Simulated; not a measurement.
# Magnetic order in a calculation of EuNi₂Si₂

EuNi₂Si₂, tetragonal, space group I4/mmm (No. 139). Collinear spins, LDA+U. Arrows show the moments; their direction in space is only a way to draw them. Other atoms are drawn small. Thin lines mark a cell that repeats in the calculation.

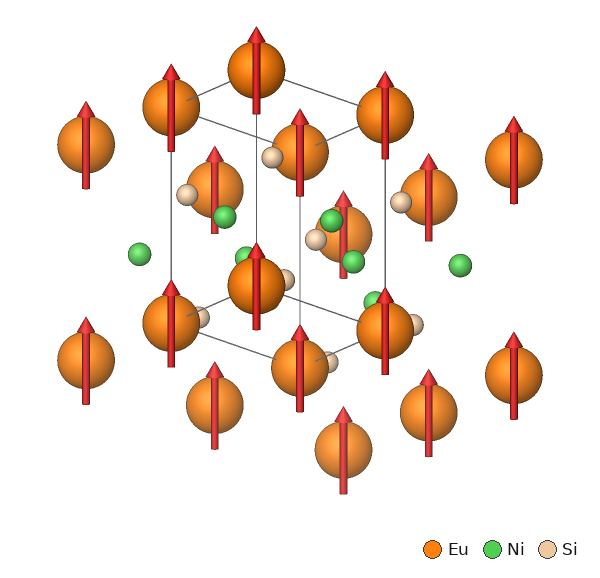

The Eu atoms carry 6.83 μB each, as the program attributes them to the atoms. The cell that ran holds one such atom, so the moments of all Eu atoms are parallel by construction. Whether this order is the lowest in energy takes runs of other orders to tell.

Measured cost: 1.8 min on 4 threads of Arm Neoverse V1, shared host (SCF, LDA+U, spin-polarised, EuSi2Ni2, 5 atoms, k-mesh 14×14×14, cutoff 420 eV).
